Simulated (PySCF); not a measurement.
Run report: TiCl2O, single-point calculation

The run: single-point calculation of TiCl2O. Method and program: RKS-pw91/minao, tda (PySCF 2.14.0).

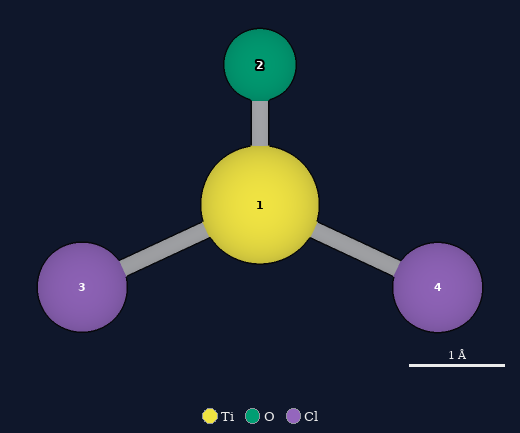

**Figure 1.** The input geometry (ball-and-stick view, seen on its broad side; atoms are numbered from 1 in the order of the input). Sticks mark near contacts.

Input:
```python
from pyscf import gto, dft, tdscf

mol = gto.M(
    atom='Ti -0.2293 0 -0.1614; O -1.4429 0 -1.015; Cl -0.5939 0 1.8793; Cl 1.5679 0 -1.1941',
    basis='minao',
    charge=0,
    spin=0,
    symmetry=True,
    verbose=4,
)
mf = dft.RKS(mol, xc='pw91')
mf.level_shift = 0.3
mf.kernel()
td = tdscf.TDA(mf)
td.nstates = 4
td.kernel()
td.analyze()
mf.dip_moment()
print('orbital energies (hartree):', mf.mo_energy[..., max(0, mol.nelec[1]-3):mol.nelec[0]+3].round(4))
```

Run on 1 CPU thread, shared host.

Launch command:
```bash
OMP_NUM_THREADS=1 python input.py
```

What the program printed:
```
PySCF version 2.14.0

[INPUT] verbose = 4
[INPUT] num. atoms = 4
[INPUT] num. electrons = 64
[INPUT] charge = 0
[INPUT] spin (= nelec alpha-beta = 2S) = 0
[INPUT] symmetry True subgroup None
[INPUT] Mole.unit = angstrom
[INPUT] Symbol           X                Y                Z      unit          X                Y                Z       unit  Magmom
[INPUT]  1 Ti    -0.229300000000   0.000000000000  -0.161400000000 AA   -0.433314200363   0.000000000000  -0.305001796505 Bohr   0.0
[INPUT]  2 O     -1.442900000000   0.000000000000  -1.015000000000 AA   -2.726685825135   0.000000000000  -1.918072016434 Bohr   0.0
[INPUT]  3 Cl    -0.593900000000   0.000000000000   1.879300000000 AA   -1.122308345379   0.000000000000   3.551362305895 Bohr   0.0
[INPUT]  4 Cl     1.567900000000   0.000000000000  -1.194100000000 AA    2.962901590706   0.000000000000  -2.256521965343 Bohr   0.0

nuclear repulsion = 342.144728417034
point group symmetry = Cs
symmetry origin: [-0.0008799  0.        -0.0006614]
symmetry axis x: [0.81794312 0.         0.57529909]
symmetry axis y: [-0.57529909  0.          0.81794312]
symmetry axis z: [0. 1. 0.]
num. orbitals of irrep A' = 29
num. orbitals of irrep A" = 9
number of shells = 9
number of NR pGTOs = 217
number of NR cGTOs = 38
basis = minao
ecp = {}

******** <class 'pyscf.dft.rks_symm.SymAdaptedRKS'> ********
method = SymAdaptedRKS
initial guess = minao
damping factor = 0
level_shift factor = 0.3
DIIS = <class 'pyscf.scf.diis.CDIIS'>
diis_start_cycle = 1
diis_space = 8
diis_damp = 0
SCF conv_tol = 1e-09
SCF conv_tol_grad = None
SCF max_cycles = 50
direct_scf = True
direct_scf_tol = 1e-13
XC library pyscf.dft.libxc version 7.0.0
    S. Lehtola, C. Steigemann, M. J.T. Oliveira, and M. A.L. Marques.,  SoftwareX 7, 1–5 (2018)
XC functionals = pw91
    J. P. Perdew. In P. Ziesche and H. Eschrig, editors, Proceedings of the 75. WE-Heraeus-Seminar and 21st Annual International Symposium on Electronic Structure of Solids, 11. Berlin, 1991. Akademie Verlag.
    J. P. Perdew, J. A. Chevary, S. H. Vosko, K. A. Jackson, M. R. Pederson, D. J. Singh, and C. Fiolhais.,  Phys. Rev. B 46, 6671 (1992)
    J. P. Perdew, J. A. Chevary, S. H. Vosko, K. A. Jackson, M. R. Pederson, D. J. Singh, and C. Fiolhais.,  Phys. Rev. B 48, 4978 (1993)
    J. P. Perdew. In P. Ziesche and H. Eschrig, editors, Proceedings of the 75. WE-Heraeus-Seminar and 21st Annual International Symposium on Electronic Structure of Solids, 11. Berlin, 1991. Akademie Verlag.
    J. P. Perdew, J. A. Chevary, S. H. Vosko, K. A. Jackson, M. R. Pederson, D. J. Singh, and C. Fiolhais.,  Phys. Rev. B 46, 6671 (1992)
    J. P. Perdew, J. A. Chevary, S. H. Vosko, K. A. Jackson, M. R. Pederson, D. J. Singh, and C. Fiolhais.,  Phys. Rev. B 48, 4978 (1993)
radial grids:
    Treutler-Ahlrichs [JCP 102, 346 (1995); DOI:10.1063/1.469408] (M4) radial grids

becke partition: Becke, JCP 88, 2547 (1988); DOI:10.1063/1.454033
pruning grids: <function nwchem_prune>
grids dens level: 3
symmetrized grids: True
atomic radii adjust function: <function treutler_atomic_radii_adjust>
small_rho_cutoff = 0
Freeze 0 electrons in irreps []
    64 free electrons in irreps A' A"
Set gradient conv threshold to 3.16228e-05
Initial guess from minao.
tot grids = 72752
init E= -1845.71148746771
HOMO (A') = -0.313991549146937  LUMO (A') = -0.0506557156716088  gap/eV = 7.16573
cycle= 1 E= -1844.74192304767  delta_E= 0.97  |g|= 0.996  |ddm|=  3.1
HOMO (A') = -0.240139099521763  LUMO (A') = -0.161024470029345  gap/eV = 2.15282
cycle= 2 E= -1840.37839445836  delta_E= 4.36  |g|= 4.44  |ddm|= 4.25
HOMO (A') = -0.280879433271709  LUMO (A') = 0.0353543640850348  gap/eV = 8.60516
cycle= 3 E= -1842.30666834707  delta_E= -1.93  |g|= 3.65  |ddm|= 0.908
HOMO (A') = -0.280630201092226  LUMO (A') = 0.0591808098771971  gap/eV = 9.24673
cycle= 4 E= -1842.72684912966  delta_E= -0.42  |g|= 3.39  |ddm|= 0.253
HOMO (A') = -0.28756915448288  LUMO (A') = 0.0431922751444593  gap/eV = 9.00048
cycle= 5 E= -1843.1129267685  delta_E= -0.386  |g|= 3.13  |ddm|= 0.277
HOMO (A') = -0.292540595660637  LUMO (A') = 0.065047996975175  gap/eV = 9.73048
cycle= 6 E= -1844.00269417232  delta_E= -0.89  |g|= 2.36  |ddm|= 0.537
HOMO (A') = -0.293714344565914  LUMO (A') = 0.0759442110560585  gap/eV = 10.05892
cycle= 7 E= -1844.54005338377  delta_E= -0.537  |g|= 1.72  |ddm|= 0.449
HOMO (A') = -0.290837117176525  LUMO (A') = 0.102854402192227  gap/eV = 10.71289
cycle= 8 E= -1844.94979546182  delta_E= -0.41  |g|= 1.01  |ddm|= 0.505
HOMO (A') = -0.29309649838555  LUMO (A') = 0.120732608725509  gap/eV = 11.26086
cycle= 9 E= -1845.14618819341  delta_E= -0.196  |g|= 0.392  |ddm|= 0.478
HOMO (A') = -0.293042025422272  LUMO (A') = 0.128813134791296  gap/eV = 11.47926
cycle= 10 E= -1845.18680832624  delta_E= -0.0406  |g|= 0.0857  |ddm|= 0.294
HOMO (A') = -0.290748210162027  LUMO (A') = 0.123608200471769  gap/eV = 11.27521
cycle= 11 E= -1845.19042825623  delta_E= -0.00362  |g|= 0.029  |ddm|= 0.119
HOMO (A') = -0.289678012483359  LUMO (A') = 0.121376896166235  gap/eV = 11.18537
cycle= 12 E= -1845.1913001136  delta_E= -0.000872  |g|= 0.0184  |ddm|= 0.0692
HOMO (A') = -0.28940845120733  LUMO (A') = 0.121489846694153  gap/eV = 11.18111
cycle= 13 E= -1845.19167419127  delta_E= -0.000374  |g|= 0.0127  |ddm|= 0.0454
HOMO (A') = -0.289072844636564  LUMO (A') = 0.121274817054759  gap/eV = 11.16613
cycle= 14 E= -1845.19182580276  delta_E= -0.000152  |g|= 0.0118  |ddm|= 0.0301
HOMO (A') = -0.28909614385444  LUMO (A') = 0.121414883026  gap/eV = 11.17057
cycle= 15 E= -1845.19192006241  delta_E= -9.43e-05  |g|= 0.00709  |ddm|= 0.0213
HOMO (A') = -0.28898612698493  LUMO (A') = 0.12132033582473  gap/eV = 11.16501
cycle= 16 E= -1845.19195832201  delta_E= -3.83e-05  |g|= 0.00596  |ddm|= 0.0145
HOMO (A') = -0.2889822250473  LUMO (A') = 0.121408046763346  gap/eV = 11.16729
cycle= 17 E= -1845.19197922395  delta_E= -2.09e-05  |g|= 0.00466  |ddm|= 0.0102
HOMO (A') = -0.2889864175368  LUMO (A') = 0.121380341077887  gap/eV = 11.16665
cycle= 18 E= -1845.19199059883  delta_E= -1.14e-05  |g|= 0.00331  |ddm|= 0.00728
HOMO (A') = -0.28897283257416  LUMO (A') = 0.121369173056957  gap/eV = 11.16597
cycle= 19 E= -1845.19199618901  delta_E= -5.59e-06  |g|= 0.00246  |ddm|= 0.00514
HOMO (A') = -0.288969259334202  LUMO (A') = 0.121385734074227  gap/eV = 11.16633
cycle= 20 E= -1845.19199915365  delta_E= -2.96e-06  |g|= 0.00178  |ddm|= 0.00369
HOMO (A') = -0.288969449639199  LUMO (A') = 0.121380872248113  gap/eV = 11.16620
cycle= 21 E= -1845.19200067083  delta_E= -1.52e-06  |g|= 0.00129  |ddm|= 0.00264
HOMO (A') = -0.288968631745679  LUMO (A') = 0.121384743081372  gap/eV = 11.16628
cycle= 22 E= -1845.19200145649  delta_E= -7.86e-07  |g|= 0.000938  |ddm|= 0.00189
HOMO (A') = -0.288968539889448  LUMO (A') = 0.121384335366856  gap/eV = 11.16627
cycle= 23 E= -1845.19200186359  delta_E= -4.07e-07  |g|= 0.000679  |ddm|= 0.00136
HOMO (A') = -0.288968220446606  LUMO (A') = 0.121384470780308  gap/eV = 11.16627
cycle= 24 E= -1845.19200207544  delta_E= -2.12e-07  |g|= 0.000487  |ddm|= 0.000976
HOMO (A') = -0.288968074609497  LUMO (A') = 0.121384339839835  gap/eV = 11.16626
cycle= 25 E= -1845.1920021847  delta_E= -1.09e-07  |g|= 0.00035  |ddm|= 0.000703
HOMO (A') = -0.288968204879374  LUMO (A') = 0.121384726612515  gap/eV = 11.16627
cycle= 26 E= -1845.19200224099  delta_E= -5.63e-08  |g|= 0.000253  |ddm|= 0.000505
HOMO (A') = -0.288968071347005  LUMO (A') = 0.121384930002046  gap/eV = 11.16627
cycle= 27 E= -1845.19200227029  delta_E= -2.93e-08  |g|= 0.000181  |ddm|= 0.000364
HOMO (A') = -0.288968044525835  LUMO (A') = 0.121385013244012  gap/eV = 11.16628
cycle= 28 E= -1845.19200228542  delta_E= -1.51e-08  |g|= 0.00013  |ddm|= 0.000262
HOMO (A') = -0.288968031325722  LUMO (A') = 0.121385051647573  gap/eV = 11.16628
cycle= 29 E= -1845.19200229323  delta_E= -7.81e-09  |g|= 9.29e-05  |ddm|= 0.000188
HOMO (A') = -0.288968006625333  LUMO (A') = 0.121385141611052  gap/eV = 11.16628
cycle= 30 E= -1845.19200229727  delta_E= -4.03e-09  |g|= 6.66e-05  |ddm|= 0.000136
HOMO (A') = -0.288967992870875  LUMO (A') = 0.121385132206083  gap/eV = 11.16628
cycle= 31 E= -1845.19200229935  delta_E= -2.09e-09  |g|= 4.77e-05  |ddm|= 9.76e-05
HOMO (A') = -0.288967971667243  LUMO (A') = 0.121385189146894  gap/eV = 11.16628
cycle= 32 E= -1845.19200230043  delta_E= -1.08e-09  |g|= 3.41e-05  |ddm|= 7.02e-05
HOMO (A') = -0.288967973040556  LUMO (A') = 0.121385187966015  gap/eV = 11.16628
cycle= 33 E= -1845.19200230098  delta_E= -5.56e-10  |g|= 2.44e-05  |ddm|= 5.06e-05
```

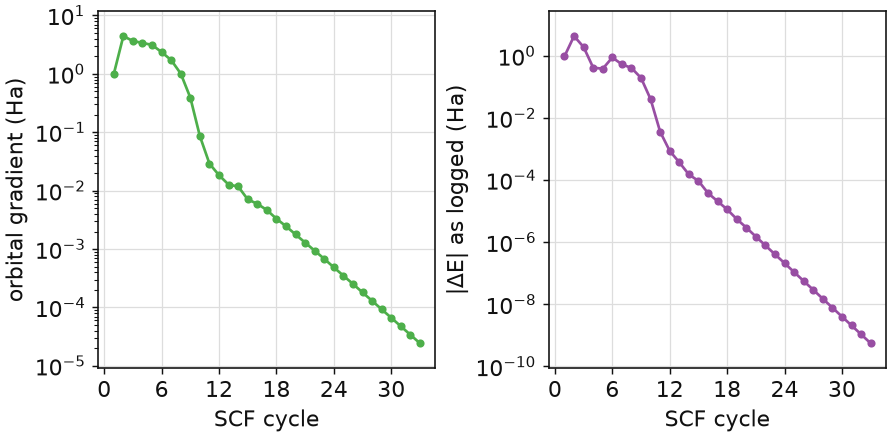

**Figure 2.** Convergence of the self-consistent field: orbital gradient and size of the energy change against the SCF cycle. The residual comes down, with one marked jump up, by a factor of about 4, at step 2.

```
HOMO (A') = -0.288969590487582  LUMO (A') = -0.178610278037991  gap/eV = 3.00303
Extra cycle  E= -1845.19200229703  delta_E= 3.96e-09  |g|= 0.000132  |ddm|= 0.000208
converged SCF energy = -1845.19200229703

******** <class 'pyscf.tdscf.rks.TDA'> for <class 'pyscf.dft.rks_symm.SymAdaptedRKS'> ********
nstates = 4 singlet
deg_eia_thresh = 1.000e-03
wfnsym = None
conv_tol = 1e-05
eigh lindep = 1e-12
eigh level_shift = 0
eigh max_cycle = 100

Excitation energies (eV)
[3.05518935 3.31622083 3.66793838 3.7023872 ]

** Singlet excitation energies and oscillator strengths **
Excited State   1:   A'      3.05519 eV    405.82 nm  f=0.0020
      32 -> 33        0.70281
Excited State   2:   A'      3.31622 eV    373.87 nm  f=0.0021
      31 -> 33       -0.69785
Excited State   3:   A"      3.66794 eV    338.02 nm  f=0.0016
      29 -> 33       -0.24763
      32 -> 34       -0.66217
Excited State   4:   A'      3.70239 eV    334.88 nm  f=0.0076
      29 -> 34        0.18787
      30 -> 33        0.67922

** Transition electric dipole moments (AU) **
state          X           Y           Z        Dip. S.      Osc.
  1        -0.0937     -0.0000      0.1328      0.0264      0.0020
  2         0.1324      0.0000      0.0933      0.0262      0.0021
  3         0.0000      0.1316     -0.0000      0.0173      0.0016
  4        -0.1661      0.0000      0.2363      0.0834      0.0076

** Transition velocity dipole moments (imaginary part, AU) **
state          X           Y           Z        Dip. S.      Osc.
  1         0.0079     -0.0000     -0.0113      0.0002      0.0011
  2        -0.0082      0.0000     -0.0058      0.0001      0.0006
  3         0.0000      0.0280     -0.0000      0.0008      0.0039
  4        -0.0008      0.0000      0.0012      0.0000      0.0000

** Transition magnetic dipole moments (imaginary part, AU) **
state          X           Y           Z
  1        -0.0000      0.7075      0.0000
  2         0.0000      0.0013      0.0000
  3         0.3609     -0.0000     -0.5123
  4        -0.0000     -0.2473     -0.0000
Dipole moment(X, Y, Z, Debye): -0.01252, -0.00000, -0.00999
orbital energies (hartree): [-0.3096 -0.2952 -0.289  -0.1786 -0.157  -0.0894]
```

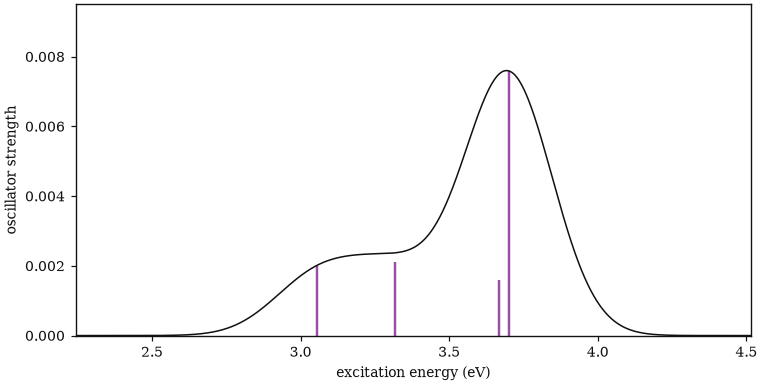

**Figure 3.** Computed excitations as sticks (degenerate states added up, dark ones marked on the axis), with a Gaussian envelope of 0.35 eV full width at half maximum, scaled to the tallest. Of the 4 states the lowest lies at 3.06 eV (f = 0.002); the strongest line is at 3.70 eV, or 335 nm (f = 0.008).

Results in brief:

```csv
quantity,value
outcome,converged
SCF energy,−1845.192002 hartree
dipole moment,0.02 D
wall time,28 s
```

Hardware: one thread of Arm Neoverse N1. The machine was shared with other jobs.
